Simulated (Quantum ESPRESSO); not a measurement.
**Strain and the band edges of KCl (Sylvite)**

Wanted: volume and shear deformation potentials of KCl (Sylvite), with elastic constants from the same runs.

Main program and level: Quantum ESPRESSO 7.5; DFT PBEsol, scalar-relativistic, plane waves, PseudoDojo norm-conserving pseudopotentials.

### 1. Set-up

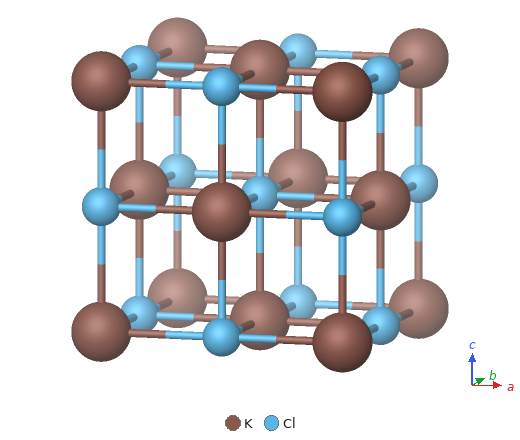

The starting structure, seen slightly off an axis (potassium brown, chlorine blue). This picture shows the conventional cell, with its axes. Some periodic images of atoms are drawn too.

### 2. Ground state

The self-consistent density of the unstrained cell, on which its band runs build.

Contents of scf.in:

```
&control
   calculation = 'scf'
   prefix = 'x'
   outdir = './tmp'
   pseudo_dir = './pseudo'
   tprnfor = .true.
   tstress = .true.
/
&system
   ibrav = 0
   nat = 2
   ntyp = 2
   ecutwfc = 74.0
   occupations = 'fixed'
   nbnd = 10
/
&electrons
   conv_thr = 1.0d-12
   mixing_beta = 0.7
   electron_maxstep = 100
/
ATOMIC_SPECIES
 K      39.0983  K.upf
 Cl     35.4500  Cl.upf
CELL_PARAMETERS angstrom
     0.000000000    3.146470000    3.146470000
     3.146470000    0.000000000    3.146470000
     3.146470000    3.146470000    0.000000000
ATOMIC_POSITIONS crystal
 K      0.000000000   0.000000000   0.000000000
 Cl     0.500000000   0.500000000   0.500000000
K_POINTS automatic
 6 6 6 0 0 0
```

Launch:

```sh
> OMP_NUM_THREADS=1 mpirun -n 4 pw.x -nk 4 -in scf.in > scf.out
```

Output:

```text
Program PWSCF v.7.5

     This program is part of the open-source Quantum ESPRESSO suite
     for quantum simulation of materials; please cite
         "P. Giannozzi et al., J. Phys.:Condens. Matter 21 395502 (2009);
         "P. Giannozzi et al., J. Phys.:Condens. Matter 29 465901 (2017);
         "P. Giannozzi et al., J. Chem. Phys. 152 154105 (2020);
     in publications or presentations arising from this work. More details at

     Message from routine setup:
[...]
Total force =     0.000000     Total SCF correction =     0.000000

     Computing stress (Cartesian axis) and pressure

          total   stress  (Ry/bohr**3)                   (kbar)     P=       -4.24
  -0.00002883   0.00000000   0.00000000           -4.24        0.00        0.00
   0.00000000  -0.00002883   0.00000000            0.00       -4.24        0.00
   0.00000000   0.00000000  -0.00002883            0.00        0.00       -4.24

     Writing all to output data dir ./tmp/x.save/ :
     XML data file, charge density, pseudopotentials, collected wavefunctions

   JOB DONE.
[key lines of the parts left out:]
!    total energy              =     -92.99774543 Ry
convergence has been achieved in  10 iterations
```

Wall time 5.5 s (4 MPI ranks of AMD EPYC 7R32 (Zen 2), shared host); peak memory 0.09 GiB.

Numbers from this step:

| Property | Result |
| --- | --- |
| free energy | -1265.2988 eV |
| energy per atom | -632.6494 eV |
| volume per atom | 31.15 Å³ |
| pressure | -0.4240 GPa |
| gap on the ground-state mesh | 5.027 eV |

At this level the gap is 5.03 eV on the k-mesh of the self-consistent run, which can miss the band edges.

### 3. Curvature at the band edges

The curvature is taken from levels at small steps around each extremum, in 13 directions and at two step lengths.

Contents of bands.in:

```
&control
  verbosity = 'high'
   calculation = 'bands'
   prefix = 'x'
   outdir = './tmp'
   pseudo_dir = './pseudo'
/
&system
  nbnd = 16
   ibrav = 0
   nat = 2
   ntyp = 2
   ecutwfc = 74.0
   occupations = 'fixed'
/
&electrons
  diago_full_acc = .true.
  diago_thr_init = 1.0d-9
   conv_thr = 1.0d-12
   mixing_beta = 0.7
   electron_maxstep = 100
/
ATOMIC_SPECIES
 K      39.0983  K.upf
 Cl     35.4500  Cl.upf
CELL_PARAMETERS angstrom
     0.000000000    3.146470000    3.146470000
     3.146470000    0.000000000    3.146470000
     3.146470000    3.146470000    0.000000000
ATOMIC_POSITIONS crystal
 K      0.000000000   0.000000000   0.000000000
 Cl     0.500000000   0.500000000   0.500000000
K_POINTS crystal
 106
   0.000000000  0.000000000  0.000000000 1
   0.000000000  0.004006210  0.004006210 1
   0.004006210  0.000000000  0.004006210 1
   0.004006210  0.004006210  0.000000000 1
   0.002832818  0.002832818  0.005665637 1
  -0.002832818  0.002832818  0.000000000 1
   0.002832818  0.005665637  0.002832818 1
  -0.002832818  0.000000000  0.002832818 1
      [... 98 more points cut here ...]
```

Launch:

```sh
> OMP_NUM_THREADS=1 mpirun -n 4 pw.x -nk 4 -in bands.in > bands.out
```

Output:

```text
[banner, memory and clock lines left out]
Program PWSCF v.7.5

     Atomic positions and unit cell read from directory:
     ./tmp/x.save/

     Message from routine setup:
     using ibrav=0 with symmetry is DISCOURAGED, use correct ibrav instead

     G-vector sticks info

     bravais-lattice index     =            0
     lattice parameter (alat)  =       8.4089  a.u.
     unit-cell volume          =     420.4336 (a.u.)^3
     number of atoms/cell      =            2
     number of atomic types    =            2
     number of electrons       =        16.00
[...]
k = 0.0057 0.0000-0.0000 (  4573 PWs)   bands (ev):

   -26.2061 -11.2523  -9.7330  -9.7330  -9.7329   0.8372   0.8375   0.8375
[...]
k = 0.0000 0.0057-0.0000 (  4573 PWs)   bands (ev):

[...]
k = 0.0000 0.0000 0.0057 (  4573 PWs)   bands (ev):

[...]
[... levels at further points cut ...]
          k = 0.0123-0.0123-0.0123 (  4573 PWs)   bands (ev):

   -26.2060 -11.2529  -9.7330  -9.7330  -9.7322   0.8334   0.8365   0.8365
     5.8728   9.1144   9.1215   9.1215   9.9868   9.9868  13.5907  16.8105

     XML data file, pseudopotentials, collected wavefunctions
```

Run time: 22 s. Hardware: 4 MPI ranks; peak memory 0.08 GiB; 86 s of CPU time.

Numbers from this step:

```yaml
gap: 5.027 eV
least_direct_gap_at_the_extrema: 5.027 eV
```

Principal masses from central differences at 0.008 and 0.03 1/Å; none where several bands meet, where no mass tensor could be fitted or where the gap at the point is too small for a parabola; 0.04 and 0.08 1/Å away from Γ, extrapolated to zero step, since the plane-wave count jumps with k. Band extrema:

| band | point | k1 | k2 | k3 | valleys in the zone | degeneracy | E - E_VBM (eV) | direct gap there (eV) | m1 (m_e) | m2 (m_e) | m3 (m_e) | DOS mass of one valley (m_e) | conductivity mass (m_e) | non-parabolicity (1/eV) |
| --- | --- | --- | --- | --- | --- | --- | --- | --- | --- | --- | --- | --- | --- | --- |
| conduction | Γ | 0 | 0 | 0 | 1 | 1 | 5.027 | 5.027 | 0.439 | 0.439 | 0.439 | 0.439 | 0.439 | - |
| valence | Γ | 0 | 0 | 0 | 1 | 3 | 0 | 5.027 | - | - | - | - | - | - |

The refined gap is 5.027 eV, within a few meV of the value on the ground-state mesh. The valence top is threefold here, which spin–orbit coupling would split.

### 4. Ground state of the strained cell: uniform, +1 %

Uniform scaling of the cell gives the volume potentials and the stiffness against it.

The cell differs from the one that the last finished run ended in (a 4.450 → 4.494 Å, b 4.450 → 4.494 Å, c 4.450 → 4.494 Å).

Edit scf.in of step 2 so:

```diff
@@ -17,3 +17,3 @@
 &electrons
-   conv_thr = 1.0d-12
+   conv_thr = 1.0d-10
    mixing_beta = 0.7
@@ -25,5 +25,5 @@
 CELL_PARAMETERS angstrom
-     0.000000000    3.146470000    3.146470000
-     3.146470000    0.000000000    3.146470000
-     3.146470000    3.146470000    0.000000000
+     0.000000000    3.177934700    3.177934700
+     3.177934700    0.000000000    3.177934700
+     3.177934700    3.177934700    0.000000000
 ATOMIC_POSITIONS crystal
```

Launch:

```sh
> OMP_NUM_THREADS=1 mpirun -n 4 pw.x -nk 4 -in scf.in > scf.out
```

Output:

```text
[banner, memory and clock lines left out]
Program PWSCF v.7.5

     Message from routine setup:
     using ibrav=0 with symmetry is DISCOURAGED, use correct ibrav instead

     G-vector sticks info

     bravais-lattice index     =            0
     lattice parameter (alat)  =       8.4930  a.u.
     unit-cell volume          =     433.1731 (a.u.)^3
     number of atoms/cell      =            2
     number of atomic types    =            2
     number of electrons       =        16.00
[...]
atom    2 type  2   force =    -0.00000000   -0.00000000    0.00000000

     Total force =     0.000000     Total SCF correction =     0.000000

     Computing stress (Cartesian axis) and pressure

          total   stress  (Ry/bohr**3)                   (kbar)     P=       -8.75
  -0.00005948  -0.00000000  -0.00000000           -8.75       -0.00       -0.00
   0.00000000  -0.00005948   0.00000000            0.00       -8.75        0.00
   0.00000000   0.00000000  -0.00005948            0.00        0.00       -8.75

     XML data file, charge density, pseudopotentials, collected wavefunctions
[key lines of the parts left out:]
!    total energy              =     -92.99717926 Ry
convergence has been achieved in   8 iterations
```

It took 5 s on 4 MPI ranks; peak memory 0.31 GiB; 19 s of CPU time.

The run ends at a pressure of -0.88 GPa.

### 5. Strained cell: uniform, +1 %

The levels at the band extrema in this cell.

Contents of bands.in:

```
&control
  verbosity = 'high'
   calculation = 'bands'
   prefix = 'x'
   outdir = './tmp'
   pseudo_dir = './pseudo'
/
&system
  nbnd = 16
   ibrav = 0
   nat = 2
   ntyp = 2
   ecutwfc = 74.0
   occupations = 'fixed'
/
&electrons
  diago_full_acc = .true.
  diago_thr_init = 1.0d-9
   conv_thr = 1.0d-10
   mixing_beta = 0.7
   electron_maxstep = 100
/
ATOMIC_SPECIES
 K      39.0983  K.upf
 Cl     35.4500  Cl.upf
CELL_PARAMETERS angstrom
     0.000000000    3.177934700    3.177934700
     3.177934700    0.000000000    3.177934700
     3.177934700    3.177934700    0.000000000
ATOMIC_POSITIONS crystal
 K      0.000000000   0.000000000   0.000000000
 Cl     0.500000000   0.500000000   0.500000000
K_POINTS crystal
 2
   0.000000000  0.000000000  0.000000000 1
   0.000000000  0.000000000  0.000000000 1
```

Launch:

```sh
> OMP_NUM_THREADS=1 mpirun -n 4 pw.x -nk 4 -in bands.in > bands.out
```

Output:

```text
[banner, memory and clock lines left out]
Program PWSCF v.7.5

     Atomic positions and unit cell read from directory:
     ./tmp/x.save/

     Message from routine setup:
     using ibrav=0 with symmetry is DISCOURAGED, use correct ibrav instead

     Message from routine divide_et_impera:
     suboptimal parallelization: some nodes have no k-points

     G-vector sticks info

     bravais-lattice index     =            0
     lattice parameter (alat)  =       8.4930  a.u.
     unit-cell volume          =     433.1731 (a.u.)^3
     number of atoms/cell      =            2
[...]
Band Structure Calculation
     Davidson diagonalization with overlap

     Computing kpt #:     1  of     1 on this pool

     ethr =  1.00E-09,  avg # of iterations = 35.0

     End of band structure calculation

          k = 0.0000 0.0000 0.0000 (  4645 PWs)   bands (ev):

   -26.4746 -11.4136 -10.0006 -10.0006 -10.0006   0.6430   0.6430   0.6430
     5.5778   8.9105   8.9105   8.9105   9.7576   9.7576  13.2860  16.4523

          k = 0.0000 0.0000 0.0000 (  4645 PWs)   bands (ev):

   -26.4746 -11.4136 -10.0006 -10.0006 -10.0006   0.6430   0.6430   0.6430
     5.5778   8.9105   8.9105   8.9105   9.7576   9.7576  13.2860  16.4523

     XML data file, pseudopotentials, collected wavefunctions
```

Run time: 2.2 s. Hardware: 4 MPI ranks; peak memory 0.31 GiB.

From the highest filled level of the list; bands 1 to 8 are filled. Levels at the listed points:

| k1 | k2 | k3 | band 6 (eV) | band 7 (eV) | band 8 (eV) | band 9 (eV) | band 10 (eV) | band 11 (eV) |
| --- | --- | --- | --- | --- | --- | --- | --- | --- |
| 0 | 0 | 0 | 0 | 0 | 0 | 4.935 | 8.268 | 8.268 |
| 0 | 0 | 0 | 0 | 0 | 0 | 4.935 | 8.268 | 8.268 |

### 6. Ground state of the strained cell: uniform, -1 %

The opposite sign, so that central differences cancel the even orders.

The cell differs from the one that the last finished run ended in (a 4.494 → 4.405 Å, b 4.494 → 4.405 Å, c 4.494 → 4.405 Å).

Edit scf.in of step 4 so:

```diff
@@ -25,5 +25,5 @@
 CELL_PARAMETERS angstrom
-     0.000000000    3.177934700    3.177934700
-     3.177934700    0.000000000    3.177934700
-     3.177934700    3.177934700    0.000000000
+     0.000000000    3.115005300    3.115005300
+     3.115005300    0.000000000    3.115005300
+     3.115005300    3.115005300    0.000000000
 ATOMIC_POSITIONS crystal
```

Launch:

```sh
> OMP_NUM_THREADS=1 mpirun -n 4 pw.x -nk 4 -in scf.in > scf.out
```

Output:

```text
[banner, memory and clock lines left out]
Program PWSCF v.7.5

     Message from routine setup:
     using ibrav=0 with symmetry is DISCOURAGED, use correct ibrav instead

     G-vector sticks info

     bravais-lattice index     =            0
     lattice parameter (alat)  =       8.3248  a.u.
     unit-cell volume          =     407.9463 (a.u.)^3
     number of atoms/cell      =            2
     number of atomic types    =            2
     number of electrons       =        16.00
[...]
atom    2 type  2   force =     0.00000000   -0.00000000    0.00000000

     Total force =     0.000000     Total SCF correction =     0.000000

     Computing stress (Cartesian axis) and pressure

          total   stress  (Ry/bohr**3)                   (kbar)     P=        1.08
   0.00000732  -0.00000000  -0.00000000            1.08       -0.00       -0.00
  -0.00000000   0.00000732  -0.00000000           -0.00        1.08       -0.00
  -0.00000000  -0.00000000   0.00000732           -0.00       -0.00        1.08

     XML data file, charge density, pseudopotentials, collected wavefunctions
[key lines of the parts left out:]
!    total energy              =     -92.99788389 Ry
convergence has been achieved in   9 iterations
```

The job ended after 4.4 s (4 MPI ranks; peak memory 0.31 GiB; 17 s of CPU time).

The run ends at a pressure of 0.11 GPa.

### 7. Strained cell: uniform, -1 %

Edit bands.in of step 5 so:

```diff
@@ -26,5 +26,5 @@
 CELL_PARAMETERS angstrom
-     0.000000000    3.177934700    3.177934700
-     3.177934700    0.000000000    3.177934700
-     3.177934700    3.177934700    0.000000000
+     0.000000000    3.115005300    3.115005300
+     3.115005300    0.000000000    3.115005300
+     3.115005300    3.115005300    0.000000000
 ATOMIC_POSITIONS crystal
```

Launch:

```sh
> OMP_NUM_THREADS=1 mpirun -n 4 pw.x -nk 4 -in bands.in > bands.out
```

Output:

```text
[banner, memory and clock lines left out]
Program PWSCF v.7.5

     Atomic positions and unit cell read from directory:
     ./tmp/x.save/

     Message from routine setup:
     using ibrav=0 with symmetry is DISCOURAGED, use correct ibrav instead

     Message from routine divide_et_impera:
     suboptimal parallelization: some nodes have no k-points

     G-vector sticks info

     bravais-lattice index     =            0
     lattice parameter (alat)  =       8.3248  a.u.
     unit-cell volume          =     407.9463 (a.u.)^3
     number of atoms/cell      =            2
[...]
Band Structure Calculation
     Davidson diagonalization with overlap

     Computing kpt #:     1  of     1 on this pool

     ethr =  1.00E-09,  avg # of iterations = 38.0

     End of band structure calculation

          k = 0.0000 0.0000 0.0000 (  4381 PWs)   bands (ev):

   -25.9292 -11.0828  -9.4570  -9.4570  -9.4570   1.0426   1.0426   1.0426
     6.1671   9.3316   9.3316   9.3316  10.2152  10.2152  13.8800  17.2251

          k = 0.0000 0.0000 0.0000 (  4381 PWs)   bands (ev):

   -25.9292 -11.0828  -9.4570  -9.4570  -9.4570   1.0426   1.0426   1.0426
     6.1671   9.3316   9.3316   9.3316  10.2152  10.2152  13.8800  17.2251

     XML data file, pseudopotentials, collected wavefunctions
```

Wall time 1.8 s (4 MPI ranks); peak memory 0.31 GiB; 6.2 s of CPU time.

From the highest filled level of the list; bands 1 to 8 are filled. Levels at the listed points:

| k1 | k2 | k3 | band 6 (eV) | band 7 (eV) | band 8 (eV) | band 9 (eV) | band 10 (eV) | band 11 (eV) |
| --- | --- | --- | --- | --- | --- | --- | --- | --- |
| 0 | 0 | 0 | 0 | 0 | 0 | 5.125 | 8.289 | 8.289 |
| 0 | 0 | 0 | 0 | 0 | 0 | 5.125 | 8.289 | 8.289 |

### 8. Ground state of the strained cell: along z, +1 %

A stretch along z lowers the symmetry: it can split degenerate edges and shift valleys on the z axis against those on x and y.

The cell differs from the one that the last finished run ended in (a 4.405 → 4.472 Å, b 4.405 → 4.472 Å, c 4.405 → 4.450 Å, γ 60.0 → 59.7°).

Edit scf.in of step 6 so:

```diff
@@ -25,5 +25,5 @@
 CELL_PARAMETERS angstrom
-     0.000000000    3.115005300    3.115005300
-     3.115005300    0.000000000    3.115005300
-     3.115005300    3.115005300    0.000000000
+     0.000000000    3.146470000    3.177934700
+     3.146470000    0.000000000    3.177934700
+     3.146470000    3.146470000    0.000000000
 ATOMIC_POSITIONS crystal
```

Launch:

```sh
> OMP_NUM_THREADS=1 mpirun -n 4 pw.x -nk 4 -in scf.in > scf.out
```

Output:

```text
[banner, memory and clock lines left out]
Program PWSCF v.7.5

     Message from routine setup:
     using ibrav=0 with symmetry is DISCOURAGED, use correct ibrav instead

     G-vector sticks info

     bravais-lattice index     =            0
     lattice parameter (alat)  =       8.4510  a.u.
     unit-cell volume          =     424.6379 (a.u.)^3
     number of atoms/cell      =            2
     number of atomic types    =            2
     number of electrons       =        16.00
[...]
atom    2 type  2   force =     0.00000000    0.00000000    0.00000000

     Total force =     0.000000     Total SCF correction =     0.000000

     Computing stress (Cartesian axis) and pressure

          total   stress  (Ry/bohr**3)                   (kbar)     P=       -5.77
  -0.00003254   0.00000000  -0.00000000           -4.79        0.00       -0.00
   0.00000000  -0.00003254   0.00000000            0.00       -4.79        0.00
  -0.00000000  -0.00000000  -0.00005255           -0.00       -0.00       -7.73

     XML data file, charge density, pseudopotentials, collected wavefunctions
[key lines of the parts left out:]
!    total energy              =     -92.99757385 Ry
convergence has been achieved in   8 iterations
```

Wall time 10 s (4 MPI ranks); peak memory 0.31 GiB.

The run ends at a pressure of -0.58 GPa.

### 9. Strained cell: along z, +1 %

Edit bands.in of step 7 so:

```diff
@@ -26,5 +26,5 @@
 CELL_PARAMETERS angstrom
-     0.000000000    3.115005300    3.115005300
-     3.115005300    0.000000000    3.115005300
-     3.115005300    3.115005300    0.000000000
+     0.000000000    3.146470000    3.177934700
+     3.146470000    0.000000000    3.177934700
+     3.146470000    3.146470000    0.000000000
 ATOMIC_POSITIONS crystal
```

Launch:

```sh
> OMP_NUM_THREADS=1 mpirun -n 4 pw.x -nk 4 -in bands.in > bands.out
```

Output:

```text
[banner, memory and clock lines left out]
Program PWSCF v.7.5

     Atomic positions and unit cell read from directory:
     ./tmp/x.save/

     Message from routine setup:
     using ibrav=0 with symmetry is DISCOURAGED, use correct ibrav instead

     Message from routine divide_et_impera:
     suboptimal parallelization: some nodes have no k-points

     G-vector sticks info

     bravais-lattice index     =            0
     lattice parameter (alat)  =       8.4510  a.u.
     unit-cell volume          =     424.6379 (a.u.)^3
     number of atoms/cell      =            2
[...]
Band Structure Calculation
     Davidson diagonalization with overlap

     Computing kpt #:     1  of     1 on this pool

     ethr =  1.00E-09,  avg # of iterations = 62.0

     End of band structure calculation

          k = 0.0000 0.0000 0.0000 (  4605 PWs)   bands (ev):

   -26.2959 -11.3069  -9.8226  -9.8226  -9.8226   0.7680   0.7738   0.7738
     5.7677   9.0051   9.0700   9.0700   9.8852   9.9297  13.4806  16.6784

          k = 0.0000 0.0000 0.0000 (  4605 PWs)   bands (ev):

   -26.2959 -11.3069  -9.8226  -9.8226  -9.8226   0.7680   0.7738   0.7738
     5.7677   9.0051   9.0700   9.0700   9.8852   9.9297  13.4806  16.6784

     XML data file, pseudopotentials, collected wavefunctions
```

Run time: 2.4 s. Hardware: 4 MPI ranks; peak memory 0.31 GiB; 8.3 s of CPU time.

From the highest filled level of the list; bands 1 to 8 are filled. Levels at the listed points:

| k1 | k2 | k3 | band 6 (eV) | band 7 (eV) | band 8 (eV) | band 9 (eV) | band 10 (eV) | band 11 (eV) |
| --- | --- | --- | --- | --- | --- | --- | --- | --- |
| 0 | 0 | 0 | -0.0058 | 0 | 0 | 4.994 | 8.231 | 8.296 |
| 0 | 0 | 0 | -0.0058 | 0 | 0 | 4.994 | 8.231 | 8.296 |

[end of part 1 of 2]

[Launcher and loader lines and one remark on files are left out of these logs.]

[Logs are printed without paths, hosts, clocks, repeated set-up lines and the standing remarks that a program may print on its own settings, such as how far it seeks lower states.]

[Hosts, paths, dates, database ids (printed as entryN), source tags and the programs' standing remarks are cut or masked in the printed files.]
